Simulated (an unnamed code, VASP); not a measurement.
# CmSi2: VASP beside the unnamed code

Aim: how closely do two programs agree when they are given the same cell, functional and k mesh?

Program: the unnamed code. Level of theory: plane waves, with VASP 6.6.1 beside it; single point at PBE. Results are calculated unless marked as measured.

In doubt: an open 5f shell, unless half filled, can sit in one of many states, so energies may not be the lowest and differences between runs may mislead.

### 1. The structure

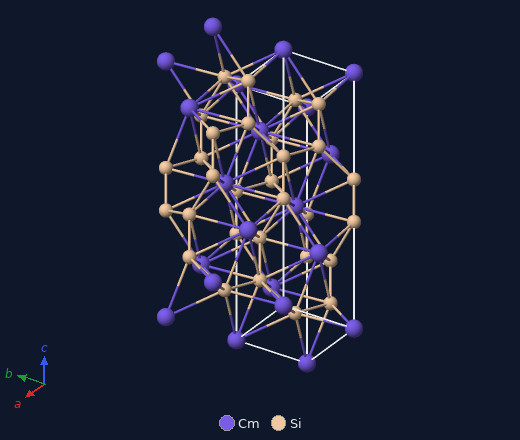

Start, viewed from a free direction; curium blue, silicon light orange. 1×2×1 cells are drawn. This picture shows the conventional cell, with its axes. Some periodic images of atoms are drawn too.

Structure file:

```cif
data_structure
_symmetry_space_group_name_H-M 'P 1'
_symmetry_Int_Tables_number 1
_cell_length_a 7.4103
_cell_length_b 7.4103
_cell_length_c 7.4103
_cell_angle_alpha 148.981
_cell_angle_beta 148.981
_cell_angle_gamma 44.439
_cell_volume 107.74
loop_
_atom_site_label
_atom_site_type_symbol
_atom_site_fract_x
_atom_site_fract_y
_atom_site_fract_z
_atom_site_occupancy
Cm1 Cm 0.75000 0.25000 0.50000 1
Cm2 Cm 0.00000 0.00000 0.00000 1
Si3 Si 0.58300 0.58300 0.00000 1
Si4 Si 0.33300 0.83300 0.50000 1
Si5 Si 0.16700 0.66700 0.50000 1
Si6 Si 0.41700 0.41700 0.00000 1
```

### 2. The unnamed code: single point, PBE

The unnamed code runs on its default PAW (the set named soft_2) files.

With cell and atoms fixed, the geometry can't cause a difference; cores, projectors, grids and the points listed under the comparison can.

input.yaml

```yaml
crystal:
  lattice:
    - [-1.9815, 1.9815, 6.86]
    - [1.9815, -1.9815, 6.86]
    - [1.9815, 1.9815, -6.86]
  atoms:
    - { symbol: Cm, position: [0.75, 0.25, 0.5], spin: 7.0 }
    - { symbol: Cm, position: [0.0, 0.0, 0.0], spin: 7.0 }
    - { symbol: Si, position: [0.583, 0.583, 0.0] }
    - { symbol: Si, position: [0.333, 0.833, 0.5] }
    - { symbol: Si, position: [0.167, 0.667, 0.5] }
    - { symbol: Si, position: [0.417, 0.417, 0.0] }
hamiltonian:
  xc: pbe
  pseudopotentials: { kind: paw }
magnetization:
  spin_polarized: true
kpoints:
  mp_grid: { grid: [9, 9, 9] }
scf:
  occupations: { method: fermi_dirac, width: 0.05 }
  n_extra_bands: 14
output:
  forces: true
  stress: true
  eigenvalues: true
```

Command:

```console
$ dft run input.yaml --threads 4 --pin off --max-ram 9216MiB --backend cpu --events-out ev --progress --plain --runs-dir out
```

Numbers of over 12 decimals in the logs are rounded to 6 here.

The program printed:

```text
basis.fft_grid_basis auto: the FFT boxes are laid along the combinations [[1, 0, 1], [0, 1, 1], [0, 0, 1]] of the cell's own vectors, 3.963, 3.963 and 7.410 Å long. The dense box has 27×27×50 points. Along the cell's own vectors, as sized, it would have 50×50×50, 3.43 times as many. Of the 16 symmetry operations that the crystal satisfies within crystal.symmetry.tolerance (time reversal apart; of a slab, those that k [...]
scf.n_extra_bands = 14 over 26 filled bands (N_el = 52.0): the run solves 40 bands
Engine: dft, aarch64-unknown-linux-gnu
Pseudopotentials: kind: paw
Pseudopotential: Cm, paw, valence charge 18, recommended cutoff 420 eV (normal), Cm.paw
Pseudopotential: Si, paw, valence charge 4, recommended cutoff 420 eV (normal), Si.paw
Functional definition: PBE
  parameter kappa = 0.804
  parameter beta = 0.066725
  exchange = pbe_x(kappa = kappa, mu = beta*pi^2/3)
  correlation = pbe_c(beta = beta)
Crystal: 6 atoms, lattice volume = 107.739 Å³
Basis set: ecut = 420 eV, 2155 PW (Γ), FFT grids on a1+a3, a2+a3, a3, exchange–correlation on 54×54×100 points (8 copies of the dense FFT grid, shifted against one another)
Bands: 40, of which v1, the nominal top of the filled ones, is band 26 counted from 1 (25 counted from 0)
Symmetry: 16 space group operations
Space group: I41/amd (ITA 141), of the structure as read, at distance tolerance 4.8e-5 Å
Magnetic group: BNS 141.551 (UNI 1211), of the structure as read, at distance tolerance 4.8e-5 Å
k-points: 75 of 729
Non-local potential: Cm, projectors of the file, l = 0: 3, l = 1: 2, l = 2: 2, l = 3: 3
Non-local potential: Si, projectors of the file, l = 0: 2, l = 1: 2, l = 2: 2
PAW form: soft (Blöchl's): semilocal exchange-correlation on the pseudo side does not see the compensation charge
PAW one-centre angular grid: Cm, 590 points (default); XC on 64 Gauss nodes
PAW one-centre angular grid: Si, 110 points (default); XC on 64 Gauss nodes
Initial density: superposition of atomic densities (chi_scale 0.1, normalization cell, long waves kept (reshape's long-wave potential 0.00 eV rms))
Starting moments: Σ|m| = 14 μB on 2 of 6 sites
Initial wavefunctions: pseudopotential atomic-orbital guess
Functional: x = pbe(κ = 0.804, μ = 0.219515), c = pbe(β = 0.066725)
iter 1 solved again at ethr=2.87e-3 eV; its pass at ethr=3.10e-3 eV (dr2=1.49e0 eV) is discarded
SCF iter   1: F=—  HF=-34935.210602 eV  |F-HF|=—  |Δ(HF+E_count)|=         —  Δρ=3.23e-2 (↑3.23e-2 ↓1.37e-2)  dr2=1.52e0  dr2_m=2.48e-1  M=12.782 μB ∫|m|=13.496 μB  β_m=0.30  ethr=2.87e-3  ⟨swp⟩=1.0  Hψ=34046  notcnv=0
Mixer restart at iter 1: flushing history
preconditioner: auto → Kerker (q_TF=auto, 2.416 Å⁻¹)  [metal: Δε(μ)=0.005 eV  Ē_g=10.073 eV  σ=0.050 eV  W_gap=0.02  n_scr=24 (ndim 8)  ℏωp=24.8 eV  f_vac=0.000  D(μ)=3.85/eV (n_scr^D=32)]
spin=Collinear: Kerker preconditioning applied to the charge; magnetization (m = ρ↑ − ρ↓) channel mixes plain (no charge-response kernel on spin).
SCF iter   2: F=—  HF=-34934.982369 eV  |F-HF|=—  |Δ(HF+E_count)|=   2.28e-1  Δρ=2.01e-2 (↑2.01e-2 ↓1.05e-2)  dr2=7.10e-1  dr2_m=8.57e-2  M=12.771 μB ∫|m|=13.557 μB  β_m=0.56  ethr=2.87e-3  ⟨swp⟩=2.0  Hψ=7894  notcnv=0
SCF iter   3: F=—  HF=-34934.763306 eV  |F-HF|=—  |Δ(HF+E_count)|=   2.19e-1  Δρ=3.38e-3 (↑3.38e-3 ↓3.20e-3)  dr2=3.50e-2  dr2_m=1.28e-3  M=12.672 μB ∫|m|=13.644 μB  β_m=0.69  ethr=1.37e-3  ⟨swp⟩=2.8  Hψ=11076  notcnv=0  defer=91
SCF iter   4: F=—  HF=-34934.783400 eV  |F-HF|=—  |Δ(HF+E_count)|=   2.01e-2  Δρ=1.93e-3 (↑1.53e-3 ↓1.93e-3)  dr2=1.08e-2  dr2_m=1.93e-4  M=12.592 μB ∫|m|=13.639 μB  β_m=0.84  ethr=6.72e-5  ⟨swp⟩=2.6  Hψ=10483  notcnv=0  defer=333
SCF iter   5: F=—  HF=-34934.806686 eV  |F-HF|=—  |Δ(HF+E_count)|=   2.33e-2  Δρ=1.29e-3 (↑7.88e-4 ↓1.29e-3)  dr2=1.49e-3  dr2_m=9.28e-4  M=12.528 μB ∫|m|=13.600 μB  β_m=0.92  ethr=2.08e-5  ⟨swp⟩=2.0  Hψ=11566  notcnv=0  defer=333
SCF iter   6: F=—  HF=-34934.808379 eV  |F-HF|=—  |Δ(HF+E_count)|=   1.69e-3  Δρ=4.03e-4 (↑2.24e-4 ↓4.03e-4)  dr2=1.14e-4  dr2_m=8.01e-5  M=12.511 μB ∫|m|=13.588 μB  β_m=0.90  ethr=2.87e-6  ⟨swp⟩=2.0  Hψ=10500  notcnv=0  defer=333
SCF iter   7: F=—  HF=-34934.808555 eV  |F-HF|=—  |Δ(HF+E_count)|=   1.76e-4  Δρ=6.93e-5 (↑6.53e-5 ↓6.93e-5)  dr2=6.54e-6  dr2_m=2.41e-6  M=12.505 μB ∫|m|=13.585 μB  β_m=0.95  ethr=2.20e-7  ⟨swp⟩=2.0  Hψ=10027  notcnv=0  defer=333
SCF iter   8: F=—  HF=-34934.808602 eV  |F-HF|=—  |Δ(HF+E_count)|=   4.75e-5  Δρ=8.42e-6 (↑8.42e-6 ↓5.53e-6)  dr2=1.09e-7  dr2_m=2.88e-8  M=12.504 μB ∫|m|=13.584 μB  β_m=0.98  ethr=1.26e-8  ⟨swp⟩=2.0  Hψ=9992  notcnv=0  defer=333
iter 9 met the thresholds in force, and the SCF goes on: an eigenvalue changes by 0.70 meV, over its tolerance of 0.50 meV (output.eigenvalues, Limitations)
SCF iter   9: F=-34934.808602 eV  HF=-34934.808602 eV  |F-HF|=5.27e-8  |Δ(HF+E_count)|=   1.73e-8  Δρ=5.81e-6 (↑2.06e-6 ↓5.81e-6)  dr2=7.29e-8  dr2_m=5.61e-9  M=12.504 μB ∫|m|=13.584 μB  β_m=0.99  ethr=1.92e-10  ⟨swp⟩=7.2  Hψ=25398  notcnv=0
SCF iter  10: F=-34934.808602 eV  HF=-34934.808602 eV  |F-HF|=1.94e-8  |Δ(HF+E_count)|=   4.45e-9  Δρ=2.81e-6 (↑1.39e-6 ↓2.81e-6)  dr2=2.35e-8  dr2_m=6.12e-10  M=12.504 μB ∫|m|=13.584 μB  ethr=1.40e-10  ⟨swp⟩=2.0  Hψ=16200  notcnv=0
SCF 1 converged in 10 iterations: F = -34934.808602 eV  dr2 = 2.35e-8
  greatest PAW one-centre occupation: 0.994 electrons in one spin orbital (limit 2), on the Cm atom at site 1 (counted from 0), in its partial waves of l = 0
SCF converged after 10 iterations
an eigenvalue changed by more than its tolerance at an iteration that met the thresholds in force, so the SCF went on 1 time: the last check found none over its tolerance
Magnetization: 12.5036 μB (32.2518 up, 19.7482 down)
Absolute magnetization: 13.5840 μB (∫|ρ↑−ρ↓|, with the PAW one-centre terms)
Spin contamination: 0.5565 ħ² per cell (⟨S²⟩ above its minimum at these occupations)
Per-site moments (μB) at R_I (Å): [(6.366899, 1.247733), (6.366899, 1.247733), (-0.072006, 0.939477), (-0.072006, 0.939477), (-0.072006, 0.939477), (-0.072006, 0.939477)]
Free energy (F): -34934.808602 eV
Harris-Foulkes:  -34934.808602 eV  (|F-HF|=1.94e-8)
Internal energy: -34934.777048 eV  (E = F + TS)
E sigma→0 (E₀):  -34934.792825 eV
Entropy (-TS):   -0.031554 eV (-5.259 meV/atom)
Fermi energy:    14.506468 eV
--- Per-component energies (eV) ---
  E_band       = 166.947071
  E_kinetic    = 897.631631
  E_local      = -3846.405021  (includes V_loc(G=0)·N_el)
  E_nonlocal   = 1660.532993
  E_hartree    = 1500.274937
  E_xc         = -583.278941
  E_vxc        = -585.586915  (∫ρ·V_xc dr)
  E_paw        = -29859.658208  (= ΣΔE_a)
  E_vpaw       = -959.787005  (= ΣTr[D̂ρ^β])
  E_aug_tail   = 0.000025  (compensation charges beyond the density's cutoff)
  E_ewald      = -4703.874465
  E_smearing   = -0.031554  (= −TS)
  E_closure    = 0.000000  (closes the sum)
  Σ components = -34934.808602   (vs F -34934.808602, Δ=0.00e0)
--- Forces (eV/Å), atoms counted from 1 ---
  atom   1  Cm     0.00000000    -0.00000000     0.00000000
  atom   2  Cm     0.00000000     0.00000000     0.00000000
  atom   3  Si    -0.00000000     0.00000000     0.07286205
  atom   4  Si     0.00000000    -0.00000000     0.07286205
  atom   5  Si     0.00000000     0.00000000    -0.07286205
  atom   6  Si     0.00000000     0.00000000    -0.07286205
  max |Σ_I F_I| component: 3.47e-18 eV/Å
--- Stress (GPa, compression-positive) ---
        6.159523       0.000000      -0.000000
        0.000000       6.159523      -0.000000
        0.000000       0.000000       7.957848
  P = ⅓ Tr σ = 6.7590 GPa (67.590 kbar)
--- Band table (eV; the first three rows and the last of 150) ---
  k-point 0 ↑: bands = [... 22 lower, 11.8357, 11.8589, 12.0186, 12.0393, 12.0760, 12.3969, 12.3969, 12.8958, ... 10 higher]
  k-point 1 ↑: bands = [... 22 lower, 11.8980, 11.9544, 12.0152, 12.0340, 12.0483, 12.2621, 12.5875, 12.6023, ... 10 higher]
  k-point 2 ↑: bands = [... 22 lower, 11.9125, 11.9332, 11.9932, 12.0161, 12.0960, 12.1065, 12.3149, 12.5866, ... 10 higher]
  k-point 74 ↓: bands = [... 22 lower, 15.1907, 15.3497, 15.3826, 15.3826, 15.4287, 15.4506, 15.8002, 15.8202, ... 10 higher]
```

Run time: 18 s. Hardware: 4 threads of Arm Neoverse V2, shared host; peak memory 0.76 GiB; 68 s of CPU time.

The run ends at a pressure of 6.76 GPa, with forces up to 0.073 eV/Å.

### 3. VASP: single point, PBE

The same cell, functional, mesh and smearing now go to VASP, with its own data sets and cutoff.

Lines of VASP's logs that name or quote its potential files are left out.

INCAR

```
SYSTEM = CmSi2
PREC = Accurate
ENCUT = 400
EDIFF = 1E-06
NELM = 150
ISMEAR = -1
SIGMA = 0.05
LREAL = .FALSE.
ALGO = Normal
GGA = PE
NBANDS = 35
ISPIN = 2
MAGMOM = 7 7 0 0 0 0
LMAXMIX = 6
AMIX = 0.2
BMIX = 1E-04
AMIX_MAG = 0.8
BMIX_MAG = 1E-04
LORBIT = 11
LWAVE = .FALSE.
LCHARG = .FALSE.
KPAR = 2
ISIF = 2
```

POSCAR

```
CmSi2
1.0
   -1.9815000000      1.9815000000      6.8600000000
    1.9815000000     -1.9815000000      6.8600000000
    1.9815000000      1.9815000000     -6.8600000000
Cm Si
2 4
Direct
    0.7500000000      0.2500000000      0.5000000000
    0.0000000000      0.0000000000      0.0000000000
    0.5830000000      0.5830000000      0.0000000000
    0.3330000000      0.8330000000      0.5000000000
    0.1670000000      0.6670000000      0.5000000000
    0.4170000000      0.4170000000      0.0000000000
```

KPOINTS

```
Automatic mesh
0
Gamma
9 9 9
0 0 0
```

Potentials, in the order of the species: Cm and Si (PBE family, release 64).

Command:

```console
$ mpirun -np 2 vasp_std
```

The program printed:

```text
[banner, memory and clock lines left out]
running    2 mpi-ranks, on    1 nodes
 distrk:  each k-point on    1 cores,    2 groups
 distr:  one band on    1 cores,    1 groups

 POSCAR found type information on POSCAR CmSi
 POSCAR found :  2 types and       6 ions
 LDA part: xc-table for (Slater+PW92), standard interpolation
 POSCAR, INCAR and KPOINTS ok, starting setup
 FFT: planning ... GRIDC
 FFT: planning ... GRID_SOFT
 FFT: planning ... GRID
 WAVECAR not read
 entering main loop
       N       E                     dE             d eps       ncg     rms          rms(c)
DAV:   1     0.367915103399E+03    0.36792E+03   -0.19295E+04 10500   0.150E+03
DAV:   2     0.890176989066E+01   -0.35901E+03   -0.34008E+03 12687   0.332E+02
DAV:   3    -0.621682282639E+02   -0.71070E+02   -0.68481E+02 12163   0.137E+02
DAV:   4    -0.673759469307E+02   -0.52077E+01   -0.51461E+01 15697   0.351E+01
DAV:   5    -0.675408729209E+02   -0.16493E+00   -0.16451E+00 16004   0.603E+00    0.464E+01
DAV:   6    -0.715030518847E+02   -0.39622E+01   -0.19968E+02 16938   0.101E+02    0.852E+01
DAV:   7    -0.617602481972E+02    0.97428E+01   -0.21750E+01 15843   0.287E+01    0.448E+01
DAV:   8    -0.613779599646E+02    0.38229E+00   -0.43438E+00 16024   0.113E+01    0.365E+01
DAV:   9    -0.580789019403E+02    0.32991E+01   -0.36557E+00 17489   0.125E+01    0.322E+01
DAV:  10    -0.597738201870E+02   -0.16949E+01   -0.52254E-01 14698   0.478E+00    0.278E+01
DAV:  11    -0.596927640623E+02    0.81056E-01   -0.61268E-02 18717   0.134E+00    0.269E+01
DAV:  12    -0.600075291944E+02   -0.31477E+00   -0.52225E-01 16156   0.571E+00    0.145E+01
DAV:  13    -0.600933092786E+02   -0.85780E-01   -0.26361E-01 18355   0.291E+00    0.119E+01
DAV:  14    -0.600993993014E+02   -0.60900E-02   -0.30557E-02 15550   0.888E-01    0.107E+01
[...]
DAV:  18    -0.600767435395E+02   -0.51998E-02   -0.17082E-03 16737   0.289E-01    0.221E+00
DAV:  19    -0.600816056088E+02   -0.48621E-02   -0.13239E-03 16345   0.302E-01    0.113E+00
DAV:  20    -0.600820863387E+02   -0.48073E-03   -0.61212E-04 16164   0.189E-01    0.639E-01
DAV:  21    -0.600821388105E+02   -0.52472E-04   -0.12831E-04 17119   0.655E-02    0.371E-01
DAV:  22    -0.600821324817E+02    0.63288E-05   -0.35521E-05 16561   0.499E-02    0.197E-01
DAV:  23    -0.600821231092E+02    0.93725E-05   -0.48927E-05 14432   0.668E-02    0.680E-02
DAV:  24    -0.600821251562E+02   -0.20469E-05   -0.12333E-05 17938   0.215E-02    0.128E-02
DAV:  25    -0.600821255130E+02   -0.35686E-06   -0.75309E-07  6098   0.673E-03
   1 F= -.60082126E+02 E0= -.60066801E+02  d E =-.306487E-01  mag=    12.5711
```

(Continued in part 2 of 2.)

[Lines on the potential files, build, host, timing and source positions are cut from VASP's logs without a mark.]

[Logs are printed without paths, hosts, clocks, repeated set-up lines and the standing remarks that a program may print on its own settings, such as how far it seeks lower states.]

[Hosts, paths, dates, database ids (printed as entryN), source tags and the programs' standing remarks are cut or masked in the printed files.]
